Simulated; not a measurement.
# FeNi (P4/mmm): energies of spin spirals, part 2 of 2

Does FeNi (P4/mmm) lower its energy by twisting its moments into a spiral?

DFT LDA, scalar-relativistic, plane waves, PAW. The steps go on from the part before.

## Step 7: Flat spin spiral, q = 0.5 M

input.yaml reads:

```yaml
crystal:
  lattice:
    - [2.5329988685, 0.0, 0.0]
    - [0.0, 2.5329988685, 0.0]
    - [0.0, 0.0, 3.5819983999]
  atoms:
    - { symbol: Fe, position: [0.0, 0.0, 0.0], spin: 2.85, spin_axis: [1.0, 0.0, 0.0] }
    - { symbol: Ni, position: [0.5, 0.5, 0.5], spin: 0.73, spin_axis: [1.0, 0.0, 0.0] }
basis:
  ecutwfc: 420
  ecutrho_ratio: 4
kpoints:
  mp_grid: { grid: [14, 14, 10] }
hamiltonian:
  xc: lda
scf:
  occupations: { method: gaussian, width: 0.05 }
output:
  forces: true
  stress: false
  eigenvalues: true
  populations: true
magnetization:
  noncollinear: true
  spin_orbit: false
  spin_spiral: { q: [0.25, 0.25, 0.0] }
```

Run with:

```sh
> dft run input.yaml --threads 4 --pin off --max-ram 9216MiB --backend cpu --events-out ev --progress --plain --runs-dir out
```

Output, cut to the lines that bear on the results:

```text
Warning: RAYON_NUM_THREADS=4 ignored (pool sized by the plan → 4); use --threads N
[...]
Pseudopotentials: kind: paw
Pseudopotential: Fe, paw, valence charge 16, recommended cutoff 420 eV (normal), Fe.paw
Pseudopotential: Ni, paw, valence charge 18, recommended cutoff 420 eV (normal), Ni.paw
Functional definition: SPW92
[...]
Crystal: 2 atoms, lattice volume = 22.982 Å³
Basis set: ecut = 420 eV, 451 PW (Γ)
Bands: 42, of which v1, the nominal top of the filled ones, is band 34 counted from 1 (33 counted from 0)
Symmetry: 4 space group operations
k-points: 342 of 1960
Spin spiral: q = (0.25, 0.25, 0) of the reciprocal vectors; moments are told in the frame that turns with it, a site's in that at the site
[...]
Starting moments: Σ|m| = 3.58 μB on 2 of 2 sites
[...]
SCF converged after 16 iterations
Magnetization: |M| = 2.5423 μB,  M = (+2.5423, -0.0000, +0.0000) μB
Absolute magnetization: 2.8219 μB (∫|m|, with the PAW one-centre terms)
  site 0: m = (+2.4653, -0.0000, +0.0000) μB, |m| = 2.4653 μB  (R = 1.04 Å)
  site 1: m = (+0.2177, -0.0000, +0.0000) μB, |m| = 0.2177 μB  (R = 1.04 Å)
Free energy (F): -10193.086015 eV
[...]
E sigma→0 (E₀):  -10193.084271 eV
Entropy (-TS):   -0.003489 eV (-1.744 meV/atom)
Fermi energy:    17.434834 eV
[...]
--- Forces (eV/Å), atoms counted from 1 ---
  atom   1  Fe    -0.00000000    -0.00000000     0.00000000
  atom   2  Ni    -0.00000001    -0.00000001     0.00000000
[...]
--- Band table (eV; the first three rows and the last of 342) ---
[...]
--- Löwdin populations: 2 sites ---
  site symbol       q [e]
     0     Fe     15.7666
     1     Ni     17.7972
  spilling = 0.012829 (of n_electrons = 34.000000)
```

Wall time 56 s (4 threads of Arm Neoverse V1, shared host); peak memory 0.86 GiB.

This gives: metallic, moments in the atoms' spheres Fe 2.47; Ni 0.22 μB.

## Step 8: Flat spin spiral, q = 0.5 Z

input.yaml: that of step 7 with these lines changed.

```diff
@@ -25,2 +25,2 @@
   spin_orbit: false
-  spin_spiral: { q: [0.25, 0.25, 0.0] }
+  spin_spiral: { q: [0.0, 0.0, 0.25] }
```

Run with:

```sh
> dft run input.yaml --threads 4 --pin off --max-ram 9216MiB --backend cpu --events-out ev --progress --plain --runs-dir out
```

Output, cut to the lines that bear on the results:

```text
Warning: RAYON_NUM_THREADS=4 ignored (pool sized by the plan → 4); use --threads N
[...]
Pseudopotentials: kind: paw
Pseudopotential: Fe, paw, valence charge 16, recommended cutoff 420 eV (normal), Fe.paw
Pseudopotential: Ni, paw, valence charge 18, recommended cutoff 420 eV (normal), Ni.paw
Functional definition: SPW92
[...]
Crystal: 2 atoms, lattice volume = 22.982 Å³
Basis set: ecut = 420 eV, 451 PW (Γ)
Bands: 42, of which v1, the nominal top of the filled ones, is band 34 counted from 1 (33 counted from 0)
Symmetry: 8 space group operations
k-points: 216 of 1960
Spin spiral: q = (0, 0, 0.25) of the reciprocal vectors; moments are told in the frame that turns with it, a site's in that at the site
[...]
Starting moments: Σ|m| = 3.58 μB on 2 of 2 sites
[...]
SCF converged after 15 iterations
Magnetization: |M| = 3.0353 μB,  M = (+3.0353, -0.0000, +0.0000) μB
Absolute magnetization: 3.2743 μB (∫|m|, with the PAW one-centre terms)
  site 0: m = (+2.5771, -0.0000, +0.0000) μB, |m| = 2.5771 μB  (R = 1.04 Å)
  site 1: m = (+0.5352, +0.0000, +0.0000) μB, |m| = 0.5352 μB  (R = 1.04 Å)
Free energy (F): -10193.187320 eV
[...]
E sigma→0 (E₀):  -10193.186256 eV
Entropy (-TS):   -0.002128 eV (-1.064 meV/atom)
Fermi energy:    17.364909 eV
[...]
--- Forces (eV/Å), atoms counted from 1 ---
  atom   1  Fe     0.00000000     0.00000000     0.00000005
  atom   2  Ni     0.00000000     0.00000000    -0.00000006
[...]
--- Band table (eV; the first three rows and the last of 216) ---
[...]
--- Löwdin populations: 2 sites ---
  site symbol       q [e]
     0     Fe     15.7802
     1     Ni     17.7853
  spilling = 0.012777 (of n_electrons = 34.000000)
```

It took 32 s on 4 threads of Arm Neoverse V1, shared host; peak memory 0.69 GiB.

Result: no gap, moments in the atoms' spheres Fe 2.58; Ni 0.54 μB.

## Step 9: Flat spin spiral, q = 0.25 X

input.yaml: that of step 8 with these lines changed.

```diff
@@ -25,2 +25,2 @@
   spin_orbit: false
-  spin_spiral: { q: [0.0, 0.0, 0.25] }
+  spin_spiral: { q: [0.0, 0.125, 0.0] }
```

Run with:

```sh
> dft run input.yaml --threads 4 --pin off --max-ram 9216MiB --backend cpu --events-out ev --progress --plain --runs-dir out
```

Output, cut to the lines that bear on the results:

```text
Warning: RAYON_NUM_THREADS=4 ignored (pool sized by the plan → 4); use --threads N
[...]
Pseudopotentials: kind: paw
Pseudopotential: Fe, paw, valence charge 16, recommended cutoff 420 eV (normal), Fe.paw
Pseudopotential: Ni, paw, valence charge 18, recommended cutoff 420 eV (normal), Ni.paw
Functional definition: SPW92
[...]
Crystal: 2 atoms, lattice volume = 22.982 Å³
Basis set: ecut = 420 eV, 451 PW (Γ)
Bands: 42, of which v1, the nominal top of the filled ones, is band 34 counted from 1 (33 counted from 0)
Symmetry: 4 space group operations
k-points: 384 of 1960
Spin spiral: q = (0, 0.125, 0) of the reciprocal vectors; moments are told in the frame that turns with it, a site's in that at the site
[...]
Starting moments: Σ|m| = 3.58 μB on 2 of 2 sites
[...]
SCF converged after 17 iterations
Magnetization: |M| = 3.1345 μB,  M = (+3.1345, -0.0000, +0.0000) μB
Absolute magnetization: 3.3549 μB (∫|m|, with the PAW one-centre terms)
  site 0: m = (+2.5683, -0.0000, +0.0000) μB, |m| = 2.5683 μB  (R = 1.04 Å)
  site 1: m = (+0.6293, +0.0000, +0.0000) μB, |m| = 0.6293 μB  (R = 1.04 Å)
Free energy (F): -10193.212208 eV
[...]
E sigma→0 (E₀):  -10193.211438 eV
Entropy (-TS):   -0.001540 eV (-0.770 meV/atom)
Fermi energy:    17.374653 eV
[...]
--- Forces (eV/Å), atoms counted from 1 ---
  atom   1  Fe     0.00000000     0.00000002     0.00000000
  atom   2  Ni     0.00000000     0.00000001     0.00000000
[...]
--- Band table (eV; the first three rows and the last of 384) ---
[...]
--- Löwdin populations: 2 sites ---
  site symbol       q [e]
     0     Fe     15.7824
     1     Ni     17.7775
  spilling = 0.012947 (of n_electrons = 34.000000)
```

It took 57 s on 4 threads of Arm Neoverse V1, shared host; peak memory 0.92 GiB.

Read off: metallic, moments in the atoms' spheres Fe 2.57; Ni 0.63 μB.

## Step 10: Flat spin spiral, q = 0.75 X

input.yaml: that of step 9 with these lines changed.

```diff
@@ -25,2 +25,2 @@
   spin_orbit: false
-  spin_spiral: { q: [0.0, 0.125, 0.0] }
+  spin_spiral: { q: [0.0, 0.375, 0.0] }
```

Run with:

```sh
> dft run input.yaml --threads 4 --pin off --max-ram 9216MiB --backend cpu --events-out ev --progress --plain --runs-dir out
```

Output, cut to the lines that bear on the results:

```text
Warning: RAYON_NUM_THREADS=4 ignored (pool sized by the plan → 4); use --threads N
[...]
Pseudopotentials: kind: paw
Pseudopotential: Fe, paw, valence charge 16, recommended cutoff 420 eV (normal), Fe.paw
Pseudopotential: Ni, paw, valence charge 18, recommended cutoff 420 eV (normal), Ni.paw
Functional definition: SPW92
[...]
Crystal: 2 atoms, lattice volume = 22.982 Å³
Basis set: ecut = 420 eV, 451 PW (Γ)
Bands: 42, of which v1, the nominal top of the filled ones, is band 34 counted from 1 (33 counted from 0)
Symmetry: 4 space group operations
k-points: 384 of 1960
Spin spiral: q = (0, 0.375, 0) of the reciprocal vectors; moments are told in the frame that turns with it, a site's in that at the site
[...]
Starting moments: Σ|m| = 3.58 μB on 2 of 2 sites
[...]
SCF converged after 17 iterations
Magnetization: |M| = 2.5251 μB,  M = (+2.5251, +0.0000, +0.0000) μB
Absolute magnetization: 2.8262 μB (∫|m|, with the PAW one-centre terms)
  site 0: m = (+2.4696, +0.0000, +0.0000) μB, |m| = 2.4696 μB  (R = 1.04 Å)
  site 1: m = (+0.2102, +0.0000, +0.0000) μB, |m| = 0.2102 μB  (R = 1.04 Å)
Free energy (F): -10193.113360 eV
[...]
E sigma→0 (E₀):  -10193.111927 eV
Entropy (-TS):   -0.002865 eV (-1.433 meV/atom)
Fermi energy:    17.439503 eV
[...]
--- Forces (eV/Å), atoms counted from 1 ---
  atom   1  Fe     0.00000000    -0.00000000     0.00000000
  atom   2  Ni     0.00000000     0.00000000     0.00000000
[...]
--- Band table (eV; the first three rows and the last of 384) ---
[...]
--- Löwdin populations: 2 sites ---
  site symbol       q [e]
     0     Fe     15.7665
     1     Ni     17.7959
  spilling = 0.012871 (of n_electrons = 34.000000)
```

Run time: 76 s. Hardware: 4 threads of Arm Neoverse V1, shared host; peak memory 0.95 GiB.

Result: metallic, moments in the atoms' spheres Fe 2.47; Ni 0.21 μB.

## Step 11: All runs side by side

What follows sums up all 2 parts.

Energies count from the first row and have the smearing extrapolated to zero.

| wave vector | energy (meV/cell) | largest spin moment (μB) | gap on the mesh (eV) | time |
| --- | --- | --- | --- | --- |
| Γ | 0.0 | 2.59 | under the smearing | 28 s |
| X | 159.6 | 2.45 | under the smearing | 70 s |
| M | 350.4 | 2.11 | under the smearing | 71 s |
| Z | 128.7 | 2.49 | under the smearing | 41 s |
| 0.5 of the way to X | 91.8 | 2.52 | under the smearing | 73 s |
| 0.5 of the way to M | 158.8 | 2.47 | under the smearing | 56 s |
| 0.5 of the way to Z | 56.8 | 2.58 | under the smearing | 32 s |
| 0.25 of the way to X | 31.6 | 2.57 | under the smearing | 57 s |
| 0.75 of the way to X | 131.1 | 2.47 | under the smearing | 76 s |

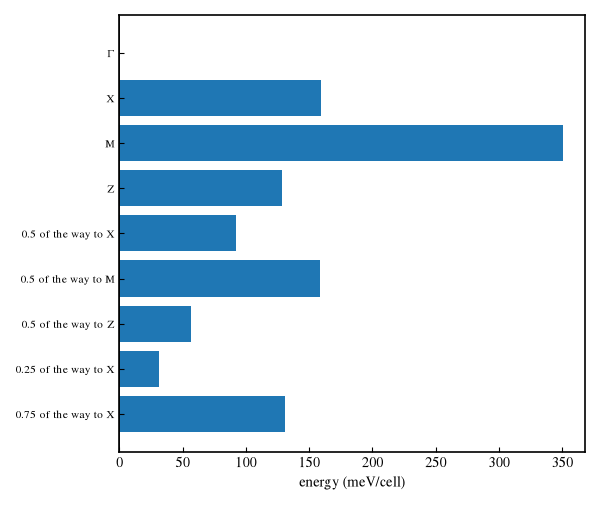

Energy of each run from the first.

The lowest is «Γ», 31.6 meV/cell under the next and 350.4 under the highest. The ferromagnet is stable against the spirals tried. The moment isn't rigid: it ranges from 2.11 to 2.59 μB, so a Heisenberg picture is rough. Each run may end in a state that isn't the lowest of its kind.
